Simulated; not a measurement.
# AgCl and AgBr side by side

AgCl and AgBr in one structure type (Fm3̄m), both computed with PBE. They differ in one element alone, Cl and Br, which stand in one column of the periodic table. Each panel has its zero at its own valence-band top.

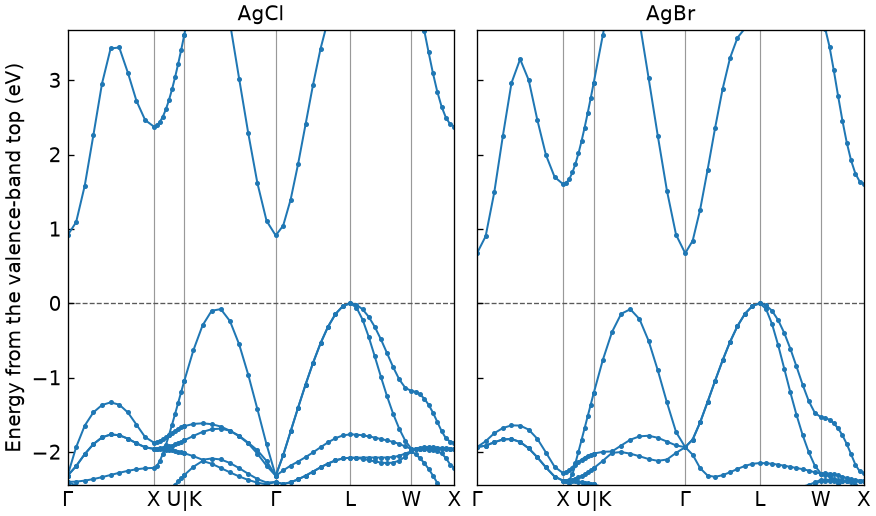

| compound | a (Å) | gap on the path (eV) | kind | valence top | conduction bottom |
| --- | --- | --- | --- | --- | --- |
| AgCl | 5.55 | 0.91 | indirect | L | Γ |
| AgBr | 5.74 | 0.67 | indirect | L | Γ |

From AgCl to AgBr the gap falls, from 0.91 to 0.67 eV. Both gaps are indirect on this path. Spin–orbit coupling is left out, which matters most for the heaviest of them.

Run times and hardware (SCF and bands, PBE, 2 atoms, cutoff 420 eV), on shared hosts:

| formula | k-mesh | hardware | wall time |
| --- | --- | --- | --- |
| AgCl | 8×8×8 | 1 × NVIDIA H100 80GB HBM3 (shared by up to 6 runs) with 3 threads of AMD EPYC 7R13 (Zen 3) | 10 s |
| AgBr | 12×12×12 | 4 threads of Arm Neoverse V2 | 1.9 s |
